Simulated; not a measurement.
**CH₃Si (quartet): correlated methods under varied settings**

What do other methods and options give for CH₃Si (quartet) at this geometry, and how long do they take?

Program: an electronic-structure code, Gaussian basis. Level of theory: the settings change from run to run. These are calculated values, not measurements.

21 further runs of the same task are left out: 1 for a known fault of the program, 8 that didn't finish, 12 set aside as unsound or not needed.

### 1 The system

The geometry is a PBE0/def2-TZVP stationary point (not a proven minimum) of the parent state, kept for this charge and spin.

5 atoms, charge 0, spin multiplicity 4.

Atoms are counted from 1 here; the program's logs count them from 0.

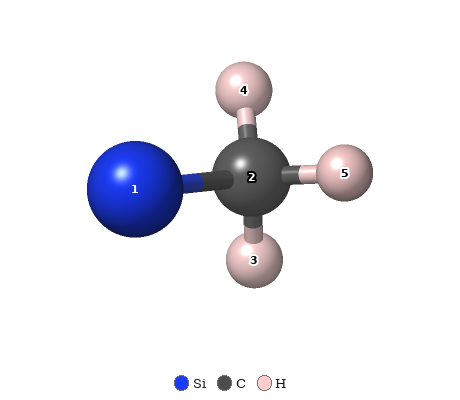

The geometry (silicon blue, carbon dark grey, hydrogen pink); atoms are numbered from 1 in the order of the file.

Coordinates:

```
Si   -0.0013    0.0000    0.6860
C    -0.0117    0.0000   -1.2027
H    -0.4426   -0.8944   -1.6611
H    -0.4426    0.8944   -1.6611
H     1.0615    0.0000   -1.4617
```

### 2 HF/def2-SVP

The input, in.yaml:

```yaml
crystal:
  periodic: [false, false, false]
  atoms:
    - {symbol: Si, position_ang: [-0.001312, 0.000000, 0.686035]}
    - {symbol: C, position_ang: [-0.011727, 0.000000, -1.202731]}
    - {symbol: H, position_ang: [-0.442590, -0.894419, -1.661140]}
    - {symbol: H, position_ang: [-0.442590, 0.894419, -1.661140]}
    - {symbol: H, position_ang: [1.061461, 0.000000, -1.461718]}
basis:
  gaussian: {orbitals: def2-SVP}
magnetization: {spin_polarized: true, initial_magnetization: 3}
hamiltonian: {xc: hf}
output: {orbitals: {seedname: orbitals}}
```

Launch:

```
$ dft run in.yaml --threads 1 --pin off --events-out ev --progress --plain --max-ram 2393MiB
```

The program printed:

```text
Functional definition: HF
  name "HF"
  cite "Fock, Z. Phys. 61, 126 (1930) doi:10.1007/BF01340294"
  parent pbe
  exchange = exact_x
  correlation = 0
470 factors; integrals over basis functions are off by at most 1.1e-3 eV
mean field evaluation 1: about -8932.2762 eV, gradient 1.2e1 eV
mean field evaluation 2: about -8932.2767 eV, gradient 1.2e1 eV
mean field evaluation 4: about -8933.5993 eV, gradient 2.4e0 eV
mean field evaluation 8: about -8933.7566 eV, gradient 8.3e-2 eV
mean field -8933.75667415 eV, -328.3095022573 hartree, gradient 1.8e-5 eV, S^2 3.752173; 0 other end points of the search recorded, 0 dependent functions left out
reference -8933.75667415 eV, -328.3095022573 hartree; 13, 10 occupied and 34, 37 virtual orbitals, 470 factors
Total energy: -8933.75667415 eV, -328.3095022573 hartree
```

Wall time 0.24 s (1 thread of Arm Neoverse V2, shared host).

From the report: ⟨S²⟩ of the determinant 3.752 (pure quartet: 3.75).

### 3 CCSDT/STO-3G

Changes to in.yaml since step 2:

```diff
@@ -9,5 +9,5 @@
 basis:
-  gaussian: {orbitals: def2-SVP}
-magnetization: {spin_polarized: true, initial_magnetization: 3}
-hamiltonian: {xc: hf}
-output: {orbitals: {seedname: orbitals}}
+  gaussian: {orbitals: STO-3G}
+magnetization: {spin_polarized: false, initial_magnetization: 3}
+hamiltonian: {xc: {name: PBE0}}
+correlation: {method: ccsdt, electrons: valence}
```

The command is unchanged.

The program printed, cut to the lines that bear on the results:

```text
Functional definition: PBE0
  name "PBE0"
  cite "Adamo & Barone, J. Chem. Phys. 110, 6158 (1999) doi:10.1063/1.478522"
  cite "Perdew, Burke & Ernzerhof, Phys. Rev. Lett. 77, 3865 (1996) doi:10.1103/PhysRevLett.77.3865"
  parent pbe
[...]
279 factors; integrals over basis functions are off by at most 3.3e-8 eV
[...]
mean field -8848.73953632 eV, -325.1851800686 hartree, gradient 1.2e-6 eV, S^2 3.750000; 0 other end points of the search recorded, 0 dependent functions left out
[...]
6 core orbitals not correlated: weight in the atoms' cores, before any rotation towards them, 0.999 or more for the frozen orbitals, at most 0.000 for the correlated occupied ones
reference -8832.33910502 eV, -324.5824753349 hartree; 7, 4 occupied and 4, 7 virtual orbitals, 279 factors
second order -1.77458127 eV of doubles, -0.06130803 eV of singles
cycle   1  -2.24706655 eV  change   -4.1e-1 eV  update   5.2e-2
[...]
cycle  11  -2.50324776 eV  change    4.3e-7 eV  update   7.1e-7
Total energy: -8834.84235277 eV, -324.6744679932 hartree
```

Run time: 0.96 s. Hardware: 1 thread of Arm Neoverse V2, shared host.

From the report: correlation -2.5032 eV; T1 0.017; largest double amplitude 0.09. The orbitals are Kohn-Sham ones, so correlation energy and T1 don't compare with those on Hartree-Fock orbitals.

### 4 BCCD/STO-3G

Changes to in.yaml since step 3:

```diff
@@ -12,2 +12,3 @@
 hamiltonian: {xc: {name: PBE0}}
-correlation: {method: ccsdt, electrons: valence}
+correlation: {method: bccd, electrons: valence}
+accuracy: high
```

The command is unchanged.

The program printed, cut to the lines that bear on the results:

```text
Functional definition: PBE0
  name "PBE0"
  cite "Adamo & Barone, J. Chem. Phys. 110, 6158 (1999) doi:10.1063/1.478522"
  cite "Perdew, Burke & Ernzerhof, Phys. Rev. Lett. 77, 3865 (1996) doi:10.1103/PhysRevLett.77.3865"
  parent pbe
[...]
287 factors; integrals over basis functions are off by at most 1.4e-8 eV
[...]
mean field -8848.73954338 eV, -325.1851803282 hartree, gradient 8.3e-8 eV, S^2 3.750000; 0 other end points of the search recorded, 0 dependent functions left out
6 core orbitals not correlated: weight in the atoms' cores, before any rotation towards them, 0.999 or more for the frozen orbitals, at most 0.000 for the correlated occupied ones
reference -8832.33910528 eV, -324.5824753447 hartree; 7, 4 occupied and 4, 7 virtual orbitals, 287 factors
second order -1.77458122 eV of doubles, -0.06130795 eV of singles
cycle   1  -2.25608688 eV  change   -4.2e-1 eV  update   5.1e-2
[...]
cycle  18  -2.49102127 eV  change  -5.8e-10 eV  update   1.1e-9
Total energy: -8834.83012656 eV, -324.6740186880 hartree
```

It took 1.5 s on 1 thread of Arm Neoverse V2, shared host.

From the report: correlation -2.4910 eV; largest double amplitude 0.09.

### 5 CCSD(T) on ROHF/cc-pVDZ

Changes to in.yaml since step 4:

```diff
@@ -9,6 +9,4 @@
 basis:
-  gaussian: {orbitals: STO-3G}
+  gaussian: {orbitals: cc-pVDZ}
 magnetization: {spin_polarized: false, initial_magnetization: 3}
-hamiltonian: {xc: {name: PBE0}}
-correlation: {method: bccd, electrons: valence}
-accuracy: high
+correlation: {method: ccsd_t, electrons: outside_noble_gas, diis_vectors: 2}
```

The command is unchanged.

The program printed, cut to the lines that bear on the results:

```text
Functional definition: HF
  name "HF"
  cite "Fock, Z. Phys. 61, 126 (1930) doi:10.1007/BF01340294"
  parent pbe
[...]
445 factors; integrals over basis functions are off by at most 9.8e-4 eV
[...]
mean field -8937.09235805 eV, -328.4320863796 hartree, gradient 2.1e-6 eV, S^2 3.750000; 0 other end points of the search recorded, 0 dependent functions left out
[...]
6 core orbitals not correlated: weight in the atoms' cores, before any rotation towards them, 1.000 or more for the frozen orbitals, at most 0.000 for the correlated occupied ones
reference -8937.09235805 eV, -328.4320863796 hartree; 7, 4 occupied and 34, 37 virtual orbitals, 445 factors
second order -5.24361783 eV of doubles, -0.01985063 eV of singles
cycle   1  -5.80417135 eV  change   -5.4e-1 eV  update   6.0e-2
[...]
cycle  13  -6.06083890 eV  change    5.4e-6 eV  update   6.5e-6
perturbative correction -0.17585114 eV, -0.0064624102 hartree
Total energy: -8943.32904809 eV, -328.6612805111 hartree
```

It took 1 s on 1 thread of Arm Neoverse V2, shared host.

From the report: correlation -6.2367 eV; T1 0.022; largest double amplitude 0.05.

### 6 NEVPT4(SD)(7,5)/6-31G

Changes to in.yaml since step 5:

```diff
@@ -9,4 +9,4 @@
 basis:
-  gaussian: {orbitals: cc-pVDZ}
+  gaussian: {orbitals: 6-31G}
 magnetization: {spin_polarized: false, initial_magnetization: 3}
-correlation: {method: ccsd_t, electrons: outside_noble_gas, diis_vectors: 2}
+correlation: {method: fic_nevpt4_sd, electrons: outside_noble_gas, active_space: {window: {electrons: 7, orbitals: 5}}}
```

The command is unchanged.

The program printed:

```text
Functional definition: HF
  name "HF"
  cite "Fock, Z. Phys. 61, 126 (1930) doi:10.1007/BF01340294"
  parent pbe
  exchange = exact_x
  correlation = 0
363 factors; integrals over basis functions are off by at most 2.2e-4 eV
mean field evaluation 1: about -8934.6921 eV, gradient 1.2e1 eV
mean field evaluation 2: about -8934.6912 eV, gradient 1.2e1 eV
mean field evaluation 4: about -8935.7604 eV, gradient 1.8e0 eV
mean field evaluation 8: about -8935.8357 eV, gradient 2.6e-4 eV
mean field -8935.83567794 eV, -328.3859042372 hartree, gradient 3.0e-6 eV, S^2 3.750000; 0 other end points of the search recorded, 0 dependent functions left out
reference -8935.83567794 eV, -328.3859042372 hartree; 13, 10 occupied and 15, 18 virtual orbitals, 363 factors
state -8935.83935259 eV, -328.3860392781 hartree
state -8935.83935259 eV, -328.3860392781 hartree; corrected -8939.39578094 eV, -328.5167356094 hartree
Total energy: -8939.39578094 eV, -328.5167356094 hartree
```

Run time: 0.87 s. Hardware: 1 thread of Arm Neoverse V2, shared host.

From the report: 6 determinants; active occupations 2.00, 2.00, 1.00, 1.00, 1.00.

### 7 HF/cc-pVDZ

Changes to in.yaml since step 6:

```diff
@@ -9,4 +9,5 @@
 basis:
-  gaussian: {orbitals: 6-31G}
+  gaussian: {orbitals: cc-pVDZ}
 magnetization: {spin_polarized: false, initial_magnetization: 3}
-correlation: {method: fic_nevpt4_sd, electrons: outside_noble_gas, active_space: {window: {electrons: 7, orbitals: 5}}}
+hamiltonian: {xc: hf, pseudopotentials: {relativity: scalar}}
+output: {orbitals: {seedname: orbitals}}
```

The command is unchanged.

The program printed:

```text
Functional definition: HF
  name "HF"
  cite "Fock, Z. Phys. 61, 126 (1930) doi:10.1007/BF01340294"
  parent pbe
  exchange = exact_x
  correlation = 0
445 factors; integrals over basis functions are off by at most 9.8e-4 eV
mean field evaluation 1: about -8950.7822 eV, gradient 1.4e1 eV
mean field evaluation 2: about -8950.8194 eV, gradient 1.4e1 eV
mean field evaluation 4: about -8952.0931 eV, gradient 3.2e0 eV
mean field evaluation 8: about -8952.2293 eV, gradient 3.7e-1 eV
mean field evaluation 16: about -8952.2312 eV, gradient 2.4e-5 eV
mean field -8952.23115094 eV, -328.9884267568 hartree, gradient 2.4e-5 eV, S^2 3.750000; 0 other end points of the search recorded, 0 dependent functions left out
reference -8952.23115094 eV, -328.9884267568 hartree; 13, 10 occupied and 34, 37 virtual orbitals, 445 factors
Total energy: -8952.23115094 eV, -328.9884267568 hartree
Relativity: scalar
```

Wall time 0.27 s (1 thread of Arm Neoverse V2, shared host).

### 8 HF/cc-pVDZ

Changes to in.yaml since step 7:

```diff
@@ -11,3 +11,4 @@
 magnetization: {spin_polarized: false, initial_magnetization: 3}
-hamiltonian: {xc: hf, pseudopotentials: {relativity: scalar}}
-output: {orbitals: {seedname: orbitals}}
+hamiltonian: {xc: hf}
+accuracy: high
+output: {forces: true, orbitals: {seedname: orbitals}}
```

Same command.

The program printed, cut to the lines that bear on the results:

```text
Functional definition: HF
  name "HF"
  cite "Fock, Z. Phys. 61, 126 (1930) doi:10.1007/BF01340294"
  parent pbe
[...]
1061 factors; integrals over basis functions are off by at most 3.7e-9 eV
[...]
mean field -8937.09240617 eV, -328.4320881480 hartree, gradient 3.0e-8 eV, S^2 3.750000; 0 other end points of the search recorded, 0 dependent functions left out
[...]
reference -8937.09240617 eV, -328.4320881480 hartree; 13, 10 occupied and 34, 37 virtual orbitals, 1061 factors
Total energy: -8937.09240617 eV, -328.4320881480 hartree
Atom 0 at    -0.001312     0.000000     0.686035 Å, force    -0.343122     0.000000     0.644245 eV/Å
Atom 1 at    -0.011727     0.000000    -1.202731 Å, force     1.068832     0.000000    -1.242532 eV/Å
Atom 2 at    -0.442590    -0.894419    -1.661140 Å, force    -0.164358     0.089478     0.346850 eV/Å
Atom 3 at    -0.442590     0.894419    -1.661140 Å, force    -0.164358    -0.089478     0.346850 eV/Å
Atom 4 at     1.061461     0.000000    -1.461718 Å, force    -0.396994     0.000000    -0.095412 eV/Å
Dipole moment:     0.027744    -0.000000    -0.167008 e Å
```

Run time: 0.93 s. Hardware: 1 thread of Arm Neoverse V2, shared host.

### 9 HF/STO-3G

Changes to in.yaml since step 8:

```diff
@@ -9,6 +9,5 @@
 basis:
-  gaussian: {orbitals: cc-pVDZ}
-magnetization: {spin_polarized: false, initial_magnetization: 3}
+  gaussian: {orbitals: STO-3G}
+magnetization: {spin_polarized: true, initial_magnetization: 3}
 hamiltonian: {xc: hf}
-accuracy: high
-output: {forces: true, orbitals: {seedname: orbitals}}
+output: {orbitals: {seedname: orbitals}}
```

Launched as before.

The program printed:

```text
Functional definition: HF
  name "HF"
  cite "Fock, Z. Phys. 61, 126 (1930) doi:10.1007/BF01340294"
  parent pbe
  exchange = exact_x
  correlation = 0
203 factors; integrals over basis functions are off by at most 1.6e-5 eV
mean field evaluation 1: about -8830.9244 eV, gradient 9.1e0 eV
mean field evaluation 2: about -8830.9751 eV, gradient 9.1e0 eV
mean field evaluation 4: about -8832.2971 eV, gradient 2.1e0 eV
mean field evaluation 8: about -8832.5003 eV, gradient 1.1e-3 eV
mean field evaluation 16: about -8825.6752 eV, gradient 2.1e0 eV
mean field -8832.49966319 eV, -324.5883757388 hartree, gradient 4.4e-5 eV, S^2 3.750026; 0 other end points of the search recorded, 0 dependent functions left out
reference -8832.49966319 eV, -324.5883757388 hartree; 13, 10 occupied and 4, 7 virtual orbitals, 203 factors
Total energy: -8832.49966319 eV, -324.5883757388 hartree
```

It took 0.06 s on 1 thread of Arm Neoverse V2, shared host.

From the report: ⟨S²⟩ of the determinant 3.750 (pure quartet: 3.75).

### 10 CCSD(T) on UHF/def2-SVP

Changes to in.yaml since step 9:

```diff
@@ -9,5 +9,6 @@
 basis:
-  gaussian: {orbitals: STO-3G}
+  gaussian: {orbitals: def2-SVP}
 magnetization: {spin_polarized: true, initial_magnetization: 3}
-hamiltonian: {xc: hf}
-output: {orbitals: {seedname: orbitals}}
+correlation: {method: ccsd_t, electrons: outside_noble_gas}
+scf: {omitted_lower_state_checks: [cluster_reference]}
+output: {forces: true}
```

Launched as before.

The program printed, cut to the lines that bear on the results:

```text
Functional definition: HF
  name "HF"
  cite "Fock, Z. Phys. 61, 126 (1930) doi:10.1007/BF01340294"
  parent pbe
[...]
470 factors; integrals over basis functions are off by at most 1.1e-3 eV
[...]
mean field -8933.75667415 eV, -328.3095022573 hartree, gradient 4.0e-6 eV, S^2 3.752173; 0 other end points of the search recorded, 0 dependent functions left out
6 core orbitals not correlated: weight in the atoms' cores, before any rotation towards them, 1.000 or more for the frozen orbitals, at most 0.000 for the correlated occupied ones
reference -8933.75667415 eV, -328.3095022573 hartree; 7, 4 occupied and 34, 37 virtual orbitals, 470 factors
second order -5.18414012 eV of doubles, -0.00000000 eV of singles
cycle   1  -5.70506165 eV  change   -5.2e-1 eV  update   5.9e-2
[...]
cycle  12  -5.95295110 eV  change    1.2e-6 eV  update   1.0e-6
perturbative correction -0.17341550 eV, -0.0063729020 hartree
[...]
Total energy: -8939.88304075 eV, -328.5346420772 hartree
Atom 0 at    -0.001312     0.000000     0.686035 Å, force    -0.302323    -0.000000     0.897739 eV/Å
Atom 1 at    -0.011727     0.000000    -1.202731 Å, force     0.976836     0.000000    -1.189881 eV/Å
Atom 2 at    -0.442590    -0.894419    -1.661140 Å, force    -0.322163    -0.250132     0.196373 eV/Å
Atom 3 at    -0.442590     0.894419    -1.661140 Å, force    -0.322163     0.250132     0.196373 eV/Å
Atom 4 at     1.061461     0.000000    -1.461718 Å, force    -0.030188     0.000000    -0.100603 eV/Å
Dipole moment:     0.028731     0.000000    -0.212058 e Å
Checks for a lower state left out: cluster_reference
```

Wall time 2.9 s (1 thread of Arm Neoverse V2, shared host).

From the report: ⟨S²⟩ of the determinant 3.752 (pure quartet: 3.75); correlation -6.1264 eV; T1 0.019; largest double amplitude 0.04.

### 11 The runs in one table

Where basis and cores are those of an earlier UCCSDT(Q)/cc-pVDZ run (-8943.3617 eV), and the state is the same kind, the miss against it is given.

```
                          level         correlated  functions  energy (eV)  from UCCSDT(Q) (meV)    time
                    HF/def2-SVP                            47   -8933.7567                        0.24 s
CCSDT/STO-3G (on PBE0 orbitals)            valence         17   -8834.8424                        0.96 s
 BCCD/STO-3G (on PBE0 orbitals)            valence         17   -8834.8301                         1.5 s
        CCSD(T) on ROHF/cc-pVDZ  outside noble gas         47   -8943.3290                  32.7     1 s
          NEVPT4(SD)(7,5)/6-31G  outside noble gas         28   -8939.3958                        0.87 s
    HF/cc-pVDZ (relativity set)                            47   -8952.2312                        0.27 s
                     HF/cc-pVDZ                            47   -8937.0924                6269.3  0.93 s
                      HF/STO-3G                            17   -8832.4997                        0.06 s
        CCSD(T) on UHF/def2-SVP  outside noble gas         47   -8939.8830                         2.9 s
```

### 12 Results

```
quantity                           value
    runs                               9
quickest               HF/STO-3G, 0.06 s
 slowest  CCSD(T) on UHF/def2-SVP, 2.9 s
```

Total energies in different bases, with other cores or another treatment of relativity can't be set against each other. CCSD(T) on UHF/def2-SVP took 48 times as long as HF/STO-3G; the jobs differ in more than the method. Hartree-Fock, CASSCF and CASCI lack dynamic correlation by design.
